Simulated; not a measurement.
**Geometry relaxation of W2Si4C**

System: W2Si4C (slab, 7 atoms in the cell).
Method: DFT, PBE, plane waves, PAW, PAW set soft_1, no spin polarisation.

The structure derives from an entry of the Crystallography Open Database. The input holds or restrains some coordinates. Forces given for the steps count only the free coordinates. Figures and captions count atoms from 1; the log counts them from 0 in places.

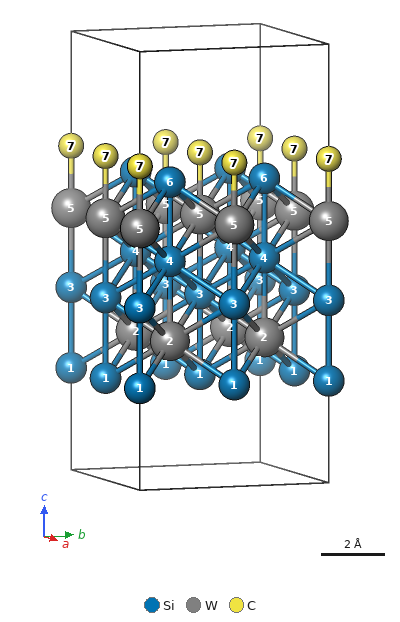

**Figure 1.** The structure as given in the input (ball-and-stick view of the 2 × 2 repeat of the cell, with the vacuum cut short, seen slightly off an axis; atoms are numbered from 1 in the order of the input). An atom can appear more than once, as a periodic image.

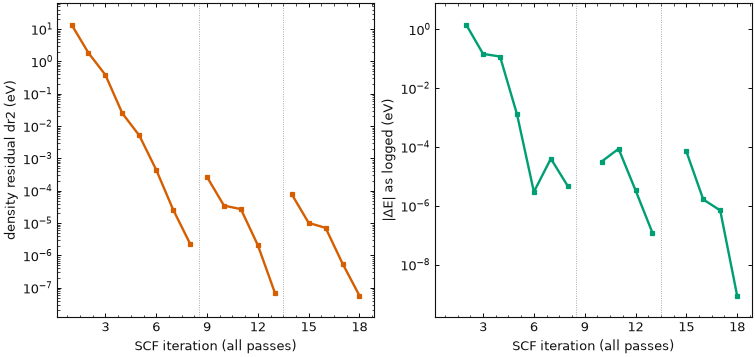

**Figure 2.** Convergence of the self-consistent field: density residual dr2 and size of the energy change against the SCF iteration. The dotted lines part the SCF passes of the relaxation: geometry steps, rejected trials and re-solves on a re-selected basis. The passes take 8, 5 and 5 iterations.

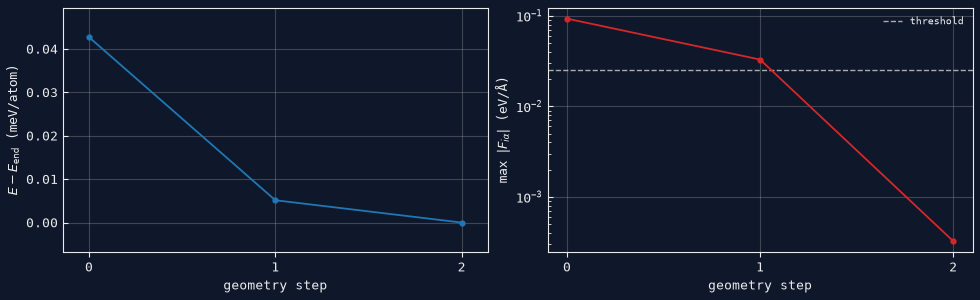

**Figure 3.** Progress of the restrained relaxation, step by step (the first geometry is step 0 here and step 1 in the log). The atom that moves furthest is C7 (0.006 Å). W and Si stay in place. The cell doesn't change. Among the contacts that change: W5–C7 2.007 → 2.001 Å. Over 2 geometry steps the energy falls by next to nothing (0.0 meV per atom). Largest force component: 0.093 eV/Å at the start, 0.00032 eV/Å at the end. (Atoms are counted from 1 in the order of the input.)

The input and output of the run follow.

**Input**
```yaml
crystal:
  lattice:
    - [3.2292919629, 0.0, 0.0]
    - [0.0, 3.2292919629, 0.0]
    - [0.0, 0.0, 21.9372962659]
  atoms:
    - { symbol: Si, position: [0.0, 0.0, 0.1823378757] }
    - { symbol: W, position: [0.5, 0.5, 0.2416639883] }
    - { symbol: Si, position: [0.0, 0.0, 0.3009901009] }
    - { symbol: Si, position: [0.5, 0.5, 0.35901075] }
    - { symbol: W, position: [0.0, 0.0, 0.4178382276] }
    - { symbol: Si, position: [0.5, 0.5, 0.4757786073] }
    - { symbol: C, position: [1.0, 1.0, 0.5093412241] }
kpoints:
  mp_grid: { grid: [8, 8, 1], shift: [0.5, 0.5, 0.0] }
hamiltonian:
  xc: pbe
  pseudopotentials: { kind: paw, paw: { folder: soft_1 } }
scf:
  occupations: { method: gaussian, width: 0.1 }
output:
  forces: true
  eigenvalues: true
relax:
  adjacent_minimum: "off"
  f_tol: 0.025
  max_steps: 16
  constraints: [{ sites: [0, 1, 2, 3, 4, 5] }, { sites: [6], fix: xy }]
efield:
  axis: 3
  dipole_correction: true
  ramp_width: 0.04
```

Run as:
```bash
dft run input.yaml --threads 1 --pin off --max-ram 3072MiB --backend cpu --events-out ev --progress --plain --runs-dir out
```

**Output**
```
The last accepted step is kept in [file] (removed where the run ends without a failure and the disk answers)
Engine: dft, x86_64-unknown-linux-gnu
Pseudopotentials: kind: paw
Pseudopotential: Si, paw, valence charge 4, recommended cutoff 420 eV (normal), [file]
Pseudopotential: W, paw, valence charge 14, recommended cutoff 420 eV (normal), [file]
Pseudopotential: C, paw, valence charge 4, recommended cutoff 420 eV (normal), [file]
Functional definition: PBE
  parameter kappa = 0.804
  parameter beta = 0.06672455060314922
  exchange = pbe_x(kappa = kappa, mu = beta*pi^2/3)
  correlation = pbe_c(beta = beta)
Crystal: 7 atoms, lattice volume = 228.769 Å³
Basis set: ecut = 420 eV, 4497 PW (Γ), exchange–correlation on 48×48×300 points (8 copies of the dense FFT grid, shifted against one another)
Bands: 31, of which v1, the nominal top of the filled ones, is band 24 counted from 1 (23 counted from 0)
Symmetry: 8 space group operations
Space group: P4mm (ITA 99), of the structure as read, at distance tolerance 6.1e-5 Å
k-points: 10 of 64
Non-local potential: Si, projectors of the file, l = 0: 2, l = 1: 2, l = 2: 1
Non-local potential: W, projectors of the file, l = 0: 3, l = 1: 2, l = 2: 2, l = 3: 1
Non-local potential: C, projectors of the file, l = 0: 2, l = 1: 2, l = 2: 1
PAW form: soft (Blöchl's): semilocal exchange-correlation on the pseudo side does not see the compensation charge
PAW one-centre angular grid: Si, 110 points (default); XC on 64 Gauss nodes
PAW one-centre angular grid: W, 590 points (default); XC on 64 Gauss nodes
PAW one-centre angular grid: C, 110 points (default); XC on 64 Gauss nodes
Initial density: superposition of atomic densities (neutral atoms: chi_scale 0, normalization atom)
Initial wavefunctions: pseudopotential atomic-orbital guess
Functional: x = pbe(κ = 0.804, μ = 0.2195149727645171), c = pbe(β = 0.06672455060314922)
SCF iter   1: F=—  HF=-23563.357464 eV  |F-HF|=—  |Δ(HF+E_count)|=         —  Δρ=3.92e-2  dr2=1.38e1  ethr=3.10e-3  p=-0.000 e·Å  D=-8.65e-8 V/Å  ΔV_dip=0.00 eV  dr2_dipole=5.49e0  V_vac-E_F(+/−)=7.35/7.35 eV  ⟨swp⟩=10.7  Hψ=1990  notcnv=0
efield: sawtooth ramp at fractional position 0.8258 (placed from the atoms, in the widest stretch of the axis that holds none; the zero of the levels goes with the place), width 0.0400; the density the first Hamiltonian is built on has a dipole p = -0.000 e·Å; the dipole correction subtracts the counter field D = -8.65e-8 V/Å, which shifts the + side's vacuum level by +0.00 eV against the − side's; the planar-averaged density in the ramp window peaks in size at 2.4e-7 e/Å³
preconditioner: auto → LDOS  [metal: Δε(μ)=0.071 eV  Ē_g=7.256 eV  σ=0.100 eV  W_gap=0.35  n_scr=34 (ndim 8)  ℏωp=13.9 eV  f_vac=0.512  D(μ)=5.07/eV (n_scr^D=24)  β→1.0]
SCF iter   2: F=—  HF=-23561.908350 eV  |F-HF|=—  |Δ(HF+E_count)|=    1.45e0  Δρ=1.74e-2  dr2=1.83e0  ethr=3.10e-3  p=-0.110 e·Å  D=-8.67e-2 V/Å  ΔV_dip=1.90 eV  dr2_dipole=4.76e-1  V_vac-E_F(+/−)=6.46/4.56 eV  ⟨swp⟩=4.7  Hψ=929  notcnv=0  defer=17
SCF iter   3: F=—  HF=-23561.762367 eV  |F-HF|=—  |Δ(HF+E_count)|=   1.46e-1  Δρ=9.45e-3  dr2=3.83e-1  ethr=3.10e-3  p=-0.140 e·Å  D=-1.11e-1 V/Å  ΔV_dip=2.44 eV  dr2_dipole=8.18e-5  V_vac-E_F(+/−)=7.15/4.71 eV  ⟨swp⟩=4.0  Hψ=677  notcnv=0  defer=17
SCF iter   4: F=—  HF=-23561.643373 eV  |F-HF|=—  |Δ(HF+E_count)|=   1.19e-1  Δρ=1.96e-3  dr2=2.49e-2  ethr=7.98e-4  p=-0.138 e·Å  D=-1.09e-1 V/Å  ΔV_dip=2.40 eV  dr2_dipole=2.37e-3  V_vac-E_F(+/−)=6.90/4.50 eV  ⟨swp⟩=3.2  Hψ=722  notcnv=0  defer=17
SCF iter   5: F=—  HF=-23561.642066 eV  |F-HF|=—  |Δ(HF+E_count)|=   1.31e-3  Δρ=7.75e-4  dr2=5.15e-3  ethr=5.19e-5  p=-0.140 e·Å  D=-1.10e-1 V/Å  ΔV_dip=2.42 eV  dr2_dipole=2.12e-4  V_vac-E_F(+/−)=6.92/4.49 eV  ⟨swp⟩=2.0  Hψ=497  notcnv=0  defer=17
SCF iter   6: F=—  HF=-23561.642063 eV  |F-HF|=—  |Δ(HF+E_count)|=   2.98e-6  Δρ=2.82e-4  dr2=4.45e-4  ethr=1.07e-5  p=-0.140 e·Å  D=-1.11e-1 V/Å  ΔV_dip=2.44 eV  dr2_dipole=3.72e-5  V_vac-E_F(+/−)=6.92/4.48 eV  ⟨swp⟩=2.2  Hψ=398  notcnv=0  defer=17
SCF iter   7: F=—  HF=-23561.642103 eV  |F-HF|=—  |Δ(HF+E_count)|=   4.01e-5  Δρ=6.64e-5  dr2=2.61e-5  ethr=9.26e-7  p=-0.141 e·Å  D=-1.12e-1 V/Å  ΔV_dip=2.45 eV  dr2_dipole=8.67e-7  V_vac-E_F(+/−)=6.92/4.47 eV  ⟨swp⟩=2.5  Hψ=449  notcnv=0  defer=17
SCF iter   8: F=-23561.642107 eV  HF=-23561.642107 eV  |F-HF|=5.45e-7  |Δ(HF+E_count)|=   4.69e-6  Δρ=2.42e-5  dr2=2.31e-6  ethr=3.26e-8  p=-0.141 e·Å  D=-1.12e-1 V/Å  ΔV_dip=2.45 eV  dr2_dipole=3.79e-8  V_vac-E_F(+/−)=6.92/4.46 eV  ⟨swp⟩=17.0  Hψ=1941  notcnv=0
SCF 1 converged in 8 iterations: F = -23561.642107 eV  dr2 = 2.31e-6
  greatest PAW one-centre occupation: 0.999 electrons in one spin orbital (limit 2), on the W atom at site 4 (counted from 0), in its partial waves of l = 0
relax step   1: F+E_penalty+E_count = -23561.64210694 eV  Δ(F+E_penalty+E_count) = +0.000e0 eV  max|allowed force component| = 9.320e-2 eV/Å  Δτ_max = 0.0000 Å  (8 SCF iters, dr2 threshold 1.56e-5 eV, accepted)
Initial density: handed on by an earlier stage of this run
Initial wavefunctions: those handed on with the density
iter 1 solved again at ethr=5.57e-7 eV; its pass at ethr=3.10e-3 eV (dr2=2.68e-4 eV) is discarded
SCF iter   1: F=—  HF=-23561.642318 eV  |F-HF|=—  |Δ(HF+E_count)|=         —  Δρ=2.83e-4  dr2=2.67e-4  ethr=5.57e-7  p=-0.141 e·Å  D=-1.12e-1 V/Å  ΔV_dip=2.45 eV  dr2_dipole=4.59e-5  V_vac-E_F(+/−)=6.92/4.46 eV  ⟨swp⟩=2.0  Hψ=952  notcnv=0
efield: sawtooth ramp at fractional position 0.8258 (handed on by an earlier solve), width 0.0400; the density the first Hamiltonian is built on has a dipole p = -0.141 e·Å; the dipole correction subtracts the counter field D = -1.12e-1 V/Å, which shifts the + side's vacuum level by +2.45 eV against the − side's; the planar-averaged density in the ramp window peaks in size at 5.2e-7 e/Å³
preconditioner: auto → LDOS  [metal: Δε(μ)=0.042 eV  Ē_g=7.011 eV  σ=0.100 eV  W_gap=0.23  n_scr=34 (ndim 8)  ℏωp=13.9 eV  f_vac=0.521  D(μ)=6.27/eV (n_scr^D=42)  β→1.0]
SCF iter   2: F=—  HF=-23561.642286 eV  |F-HF|=—  |Δ(HF+E_count)|=   3.20e-5  Δρ=8.81e-5  dr2=3.49e-5  ethr=5.56e-7  p=-0.141 e·Å  D=-1.12e-1 V/Å  ΔV_dip=2.45 eV  dr2_dipole=7.77e-6  V_vac-E_F(+/−)=6.91/4.46 eV  ⟨swp⟩=2.0  Hψ=450  notcnv=0
SCF iter   3: F=—  HF=-23561.642373 eV  |F-HF|=—  |Δ(HF+E_count)|=   8.67e-5  Δρ=5.69e-5  dr2=2.71e-5  ethr=7.27e-8  p=-0.141 e·Å  D=-1.12e-1 V/Å  ΔV_dip=2.45 eV  dr2_dipole=5.48e-6  V_vac-E_F(+/−)=6.91/4.46 eV  ⟨swp⟩=2.9  Hψ=617  notcnv=0
SCF iter   4: F=—  HF=-23561.642370 eV  |F-HF|=—  |Δ(HF+E_count)|=   3.38e-6  Δρ=1.37e-5  dr2=2.08e-6  ethr=5.64e-8  p=-0.141 e·Å  D=-1.12e-1 V/Å  ΔV_dip=2.45 eV  dr2_dipole=8.24e-7  V_vac-E_F(+/−)=6.91/4.46 eV  ⟨swp⟩=2.1  Hψ=503  notcnv=0
SCF iter   5: F=-23561.642370 eV  HF=-23561.642370 eV  |F-HF|=1.95e-8  |Δ(HF+E_count)|=   1.20e-7  Δρ=4.33e-6  dr2=7.17e-8  ethr=2.08e-10  p=-0.141 e·Å  D=-1.12e-1 V/Å  ΔV_dip=2.45 eV  dr2_dipole=1.18e-8  V_vac-E_F(+/−)=6.91/4.46 eV  ⟨swp⟩=9.9  Hψ=1861  notcnv=0
SCF 2 converged in 5 iterations: F = -23561.642370 eV  dr2 = 7.17e-8
relax step   2: F+E_penalty+E_count = -23561.64236978 eV  Δ(F+E_penalty+E_count) = -2.628e-4 eV  max|allowed force component| = 3.290e-2 eV/Å  Δτ_max = 0.0041 Å  (5 SCF iters, accepted)
SCF iter   1: F=—  HF=-23561.642335 eV  |F-HF|=—  |Δ(HF+E_count)|=         —  Δρ=1.53e-4  dr2=7.83e-5  ethr=1.63e-6  p=-0.141 e·Å  D=-1.12e-1 V/Å  ΔV_dip=2.45 eV  dr2_dipole=1.31e-5  V_vac-E_F(+/−)=6.91/4.46 eV  ⟨swp⟩=2.0  Hψ=546  notcnv=0
efield: sawtooth ramp at fractional position 0.8258 (handed on by an earlier solve), width 0.0400; the density the first Hamiltonian is built on has a dipole p = -0.141 e·Å; the dipole correction subtracts the counter field D = -1.12e-1 V/Å, which shifts the + side's vacuum level by +2.45 eV against the − side's; the planar-averaged density in the ramp window peaks in size at 5.5e-7 e/Å³
preconditioner: auto → LDOS  [metal: Δε(μ)=0.043 eV  Ē_g=7.013 eV  σ=0.100 eV  W_gap=0.23  n_scr=34 (ndim 8)  ℏωp=13.9 eV  f_vac=0.521  D(μ)=6.28/eV (n_scr^D=42)  β→1.0]
SCF iter   2: F=—  HF=-23561.642405 eV  |F-HF|=—  |Δ(HF+E_count)|=   7.04e-5  Δρ=4.76e-5  dr2=1.02e-5  ethr=1.63e-7  p=-0.141 e·Å  D=-1.11e-1 V/Å  ΔV_dip=2.45 eV  dr2_dipole=2.47e-6  V_vac-E_F(+/−)=6.91/4.46 eV  ⟨swp⟩=2.5  Hψ=575  notcnv=0
SCF iter   3: F=—  HF=-23561.642407 eV  |F-HF|=—  |Δ(HF+E_count)|=   1.64e-6  Δρ=2.86e-5  dr2=7.14e-6  ethr=2.13e-8  p=-0.141 e·Å  D=-1.12e-1 V/Å  ΔV_dip=2.45 eV  dr2_dipole=1.54e-6  V_vac-E_F(+/−)=6.91/4.46 eV  ⟨swp⟩=2.2  Hψ=516  notcnv=0
SCF iter   4: F=—  HF=-23561.642406 eV  |F-HF|=—  |Δ(HF+E_count)|=   6.97e-7  Δρ=7.24e-6  dr2=5.62e-7  ethr=1.49e-8  p=-0.141 e·Å  D=-1.12e-1 V/Å  ΔV_dip=2.45 eV  dr2_dipole=2.39e-7  V_vac-E_F(+/−)=6.91/4.46 eV  ⟨swp⟩=2.1  Hψ=509  notcnv=0
SCF iter   5: F=-23561.642406 eV  HF=-23561.642406 eV  |F-HF|=2.38e-9  |Δ(HF+E_count)|=  8.80e-10  Δρ=3.34e-6  dr2=5.72e-8  ethr=2.08e-10  p=-0.141 e·Å  D=-1.12e-1 V/Å  ΔV_dip=2.45 eV  dr2_dipole=6.19e-9  V_vac-E_F(+/−)=6.91/4.46 eV  ⟨swp⟩=8.0  Hψ=1759  notcnv=0
SCF 3 converged in 5 iterations: F = -23561.642406 eV  dr2 = 5.72e-8
relax step   3: F+E_penalty+E_count = -23561.64240612 eV  Δ(F+E_penalty+E_count) = -3.633e-5 eV  max|allowed force component| = 3.251e-4 eV/Å  Δτ_max = 0.0022 Å  (5 SCF iters, accepted)
SCF converged after 5 iterations
Free energy (F): -23561.642406 eV
Harris-Foulkes:  -23561.642406 eV  (|F-HF|=2.38e-9)
Internal energy: -23561.610957 eV  (E = F + TS)
E sigma→0 (E₀):  -23561.626681 eV
Entropy (-TS):   -0.031450 eV (-4.493 meV/atom)
Fermi energy:    2.691635 eV
Dipole field:    D = -0.111617 V/Å  (p = -0.141112 e·Å, saw-weighted, corrected)
Work function:   Φ+ = 6.9078 eV   Φ− = 4.4592 eV
Levels:          The Fermi level and band energies are counted from a zero that moves with the ramp; work functions are not
--- Per-component energies (eV) ---
  E_band       = -779.371754
  E_kinetic    = 1096.001653
  E_local      = -31182.518576  (includes V_loc(G=0)·N_el)
  E_nonlocal   = 62.332908
  E_hartree    = 15147.982574
  E_xc         = -810.124465
  E_vxc        = -714.300553  (∫ρ·V_xc dr)
  E_paw        = -19300.104936  (= ΣΔE_a)
  E_vpaw       = -336.725438  (= ΣTr[D̂ρ^β])
  E_aug_tail   = 0.000444  (compensation charges beyond the density's cutoff)
  E_efield     = 0.007875  (sawtooth field / dipole correction)
  E_vefield    = -0.127721  (∫n·V_field dr)
  E_ewald      = 11424.811568
  E_smearing   = -0.031450  (= −TS)
  E_closure    = -0.000000  (closes the sum)
  Σ components = -23561.642406   (vs F -23561.642406, Δ=0.00e0)
--- Forces (eV/Å), atoms counted from 1 ---
  atom   1  Si    -0.00000000     0.00000000     0.38089896
  atom   2  W      0.00000000     0.00000000    -0.32349004
  atom   3  Si     0.00000000     0.00000000    -1.29785839
  atom   4  Si    -0.00000000     0.00000000    -0.94011862
  atom   5  W     -0.00000000     0.00000000    -0.50405608
  atom   6  Si    -0.00000000     0.00000000     2.68428264
  atom   7  C      0.00000000     0.00000000     0.00032509
  max |Σ_I F_I| component: 1.65e-5 eV/Å
--- Band table (eV; the first three rows and the last of 10) ---
  k-point 0: bands = ["-71.2173", "-70.9829", "-35.5982", "-35.5002", "-35.4994", "-35.2259", "-35.2178", "-35.2170", "-10.9832", "-9.6088", "-7.6714", "-5.8577", "-3.0568", "-1.1672", "-0.8606", "-0.7522", "-0.3447", "-0.2266", "0.6888", "0.8502", "0.8789", "2.3726", "2.7387", "2.7400", "3.2073", "3.4752", "3.9962", "4.8772", "5.2457", "6.2002", "6.5360"]
  k-point 1: bands = ["-71.2154", "-70.9810", "-35.5916", "-35.5566", "-35.4943", "-35.2728", "-35.2198", "-35.2121", "-10.5232", "-9.2124", "-7.2557", "-5.6232", "-3.2631", "-2.1502", "-1.7850", "-0.7183", "-0.3727", "-0.2686", "0.5846", "0.7541", "0.9752", "1.6589", "1.8955", "2.4990", "3.2408", "3.6930", "4.2807", "4.6228", "5.3862", "6.1308", "6.6564"]
  k-point 2: bands = ["-71.2127", "-70.9783", "-35.6359", "-35.5823", "-35.4865", "-35.3502", "-35.2110", "-35.2045", "-9.6615", "-8.4767", "-6.5265", "-5.5735", "-4.4550", "-3.3945", "-1.8156", "-1.4686", "-0.3159", "-0.0532", "0.0978", "0.5392", "0.8781", "1.2348", "1.9626", "2.3729", "3.2012", "3.9909", "4.2553", "4.6840", "5.0583", "6.4580", "6.8142"]
  k-point 9: bands = ["-71.2043", "-70.9701", "-35.6647", "-35.6639", "-35.5554", "-35.3787", "-35.3779", "-35.1855", "-7.1423", "-6.7950", "-6.2896", "-4.6498", "-3.9613", "-3.2938", "-3.1132", "-2.6024", "-1.8811", "-1.1158", "-0.8849", "-0.0085", "0.5432", "0.7836", "0.9653", "2.3975", "3.3143", "3.8635", "3.9668", "5.4496", "5.5371", "5.7722", "6.0721"]
--- Relaxed structure (3 steps of the walk, 3 accepted, 0 SCFs on fresh bases) ---
  F+E_penalty+E_count = -23561.64240612 eV   max|allowed force component| = 3.251e-4 eV/Å
  atoms:
    - { symbol: Si, position: [0.0, 0.0, 0.1823378757] }
    - { symbol: W, position: [0.5000000000000001, 0.5000000000000001, 0.2416639883] }
    - { symbol: Si, position: [0.0, 0.0, 0.3009901009] }
    - { symbol: Si, position: [0.5000000000000001, 0.5000000000000001, 0.35901075] }
    - { symbol: W, position: [0.0, 0.0, 0.4178382276] }
    - { symbol: Si, position: [0.5000000000000001, 0.5000000000000001, 0.47577860729999993] }
    - { symbol: C, position: [1.0000000000000002, 1.0000000000000002, 0.5090510399473488] }
```

**Trajectory as extended XYZ (Å, eV, eV/Å), 3 frames, from step=1 to step=3**
```
7
Lattice="3.2293 0.0000 0.0000 0.0000 3.2293 0.0000 0.0000 0.0000 21.9373" Properties=species:S:1:pos:R:3:forces:R:3 step=1 energy=-23561.64211
Si    0.0000    0.0000    4.0000    0.0000   0.0000   0.3776
W     1.6146    1.6146    5.3015    0.0000   0.0000  -0.3216
Si    0.0000    0.0000    6.6029    0.0000   0.0000  -1.2860
Si    1.6146    1.6146    7.8757    0.0000   0.0000  -0.9328
W     0.0000    0.0000    9.1662    0.0000   0.0000  -0.4269
Si    1.6146    1.6146   10.4373    0.0000   0.0000   2.6830
C     3.2293    3.2293   11.1736    0.0000   0.0000  -0.0932
7
Lattice="3.2293 0.0000 0.0000 0.0000 3.2293 0.0000 0.0000 0.0000 21.9373" Properties=species:S:1:pos:R:3:forces:R:3 step=2 energy=-23561.64237
Si    0.0000    0.0000    4.0000    0.0000   0.0000   0.3799
W     1.6146    1.6146    5.3015    0.0000   0.0000  -0.3228
Si    0.0000    0.0000    6.6029    0.0000   0.0000  -1.2938
Si    1.6146    1.6146    7.8757    0.0000   0.0000  -0.9376
W     0.0000    0.0000    9.1662    0.0000   0.0000  -0.4767
Si    1.6146    1.6146   10.4373    0.0000   0.0000   2.6839
C     3.2293    3.2293   11.1694    0.0000   0.0000  -0.0329
7
Lattice="3.2293 0.0000 0.0000 0.0000 3.2293 0.0000 0.0000 0.0000 21.9373" Properties=species:S:1:pos:R:3:forces:R:3 step=3 energy=-23561.64241
Si    0.0000    0.0000    4.0000    0.0000   0.0000   0.3809
W     1.6146    1.6146    5.3015    0.0000   0.0000  -0.3235
Si    0.0000    0.0000    6.6029    0.0000   0.0000  -1.2979
Si    1.6146    1.6146    7.8757    0.0000   0.0000  -0.9401
W     0.0000    0.0000    9.1662    0.0000   0.0000  -0.5041
Si    1.6146    1.6146   10.4373    0.0000   0.0000   2.6843
C     3.2293    3.2293   11.1672    0.0000   0.0000   0.0003
```

**Results in brief**

- outcome: converged under the restraints of the input
- electrons treated: 48
- free energy: −23561.6424 eV
- Fermi energy: 2.692 eV
- gap on the k-point mesh: none (metallic)
- final volume: 228.77 Å³
- largest force (length of the vector) at the end, held atoms and coordinates included: 2.684 eV/Å
- hardware: 1 thread of AMD EPYC (Zen 5), 64 GiB of memory available, shared host
- wall time: 9.4 s
- peak memory: 0.47 GiB

Settings chosen away from the usual ones: kpoints.mp_grid.shift set to [0.5, 0.5, 0.0]; basis.ecutwfc removed. These settings are looser than, or depart from, a standard set-up, so the numbers are not reference values for this system. Spin–orbit coupling is left out, which matters for W.
